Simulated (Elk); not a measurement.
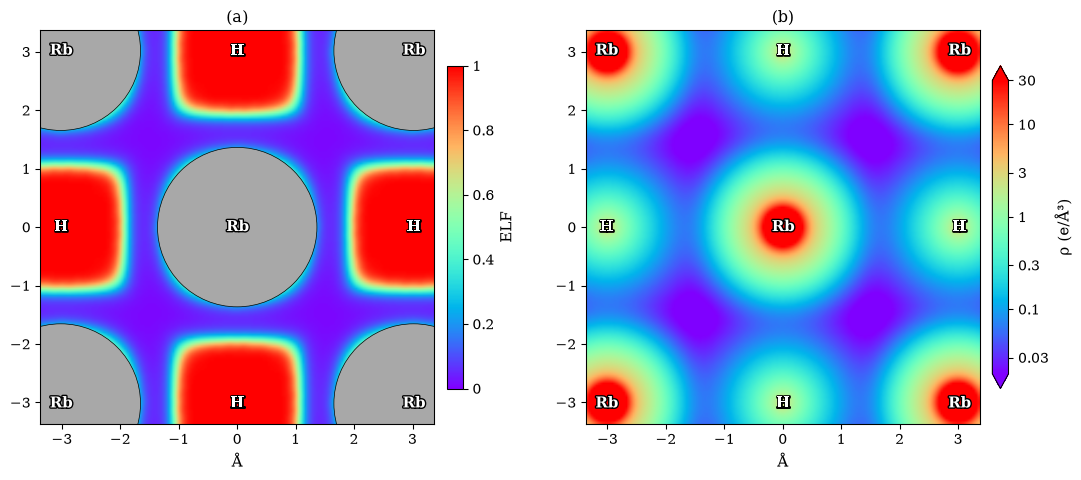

The picture shows: RbH. (a) electron localisation function; (b) electron density on the (100) plane of the conventional cell. Grey discs cover the atomic cores in the ELF map.

Space group Fm-3m.

Theory: Elk 11.2.3 (patched build), Elk Kohn-Sham DFT of a periodic cell, PBE, APW+lo.

```xyz
8
Lattice="6.0370 0.0000 0.0000 0.0000 6.0370 0.0000 0.0000 0.0000 6.0370" Properties=species:S:1:pos:R:3 pbc="T T T"
Rb    0.0000    0.0000    0.0000
Rb    3.0185    3.0185    0.0000
Rb    3.0185    0.0000    3.0185
Rb    0.0000    3.0185    3.0185
H     3.0185    0.0000    0.0000
H     0.0000    3.0185    0.0000
H     0.0000    0.0000    3.0185
H     3.0185    3.0185    3.0185
```

### Describe what can be read from this map.

Atoms in the plane: Rb and H.
Rb–H (3.02 Å): ρ at the midpoint is about 0.08 e/Å³; the ELF climbs to about 1 towards the hydrogen.
Between the atoms the lowest density in this plane is 0.02 e/Å³.

Cost: the PBE single point behind this (2 atoms in its input) took 43 s (wall time) on 2 threads of Arm Neoverse N1. Launch command: `OMP_NUM_THREADS=2 elk`. The host was shared, so the time is rough.
